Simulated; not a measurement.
# HfS₂: infrared lines

HfS₂, trigonal, space group P3̄m1 (No. 164), with a = 3.557 Å and c = 5.680 Å. Zone-centre modes computed with LDA by linear response on a 3 × 3 × 2 mesh of wavevectors (a plane-wave cutoff of 420 eV and 9 × 9 × 6 k-points), at the computed lattice constants. Each line is drawn with a width of 12 cm⁻¹, chosen for the plot; the lines are those of transverse modes, and the longitudinal ones of polar modes lie higher.

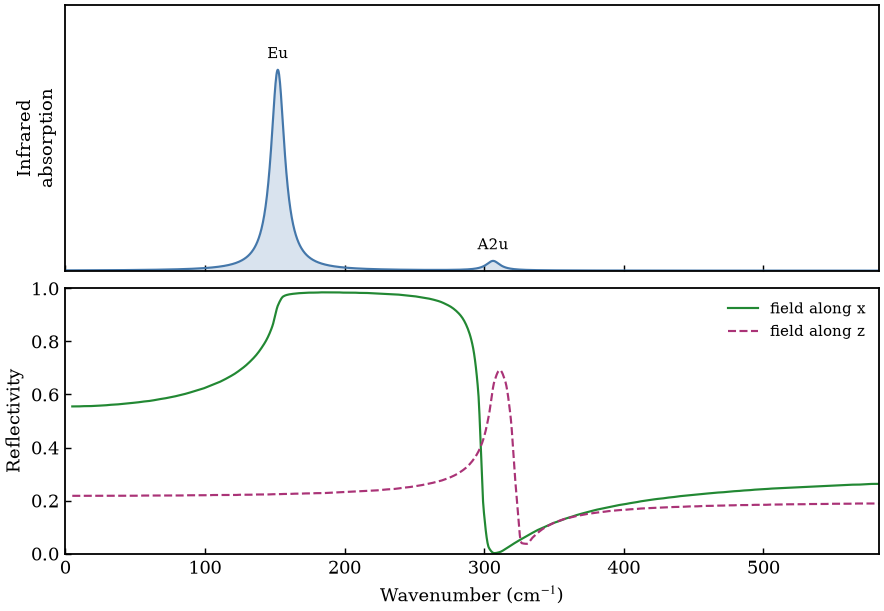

The primitive cell has three atoms, so there are 6 optical modes at the zone centre; they fall on four frequencies. The strongest infrared line is the Eu one at 152.2 cm⁻¹. With the field along x more than 80 % of the light is reflected from about 145 to 290 cm⁻¹: the reststrahlen band. The reflectivity treats each mode as an oscillator whose damping is assumed to be 2 % of its frequency.

| frequency (cm⁻¹) | modes | symmetry | infrared (strongest = 100) |
| --- | --- | --- | --- |
| 152.2 | 2 | Eu | 100 |
| 263.3 | 2 | Eg | 0 |
| 306.4 | 1 | A2u | 4.7 |
| 332.8 | 1 | A1g | 0 |

The run (DFPT phonons, LDA, HfS2, 3 atoms, k-mesh 9×9×6, cutoff 420 eV, q-mesh 3×3×2) took 24 s on 1 × NVIDIA GB200 (shared by up to 2 runs) with 18 threads of Arm Neoverse V2, shared host.
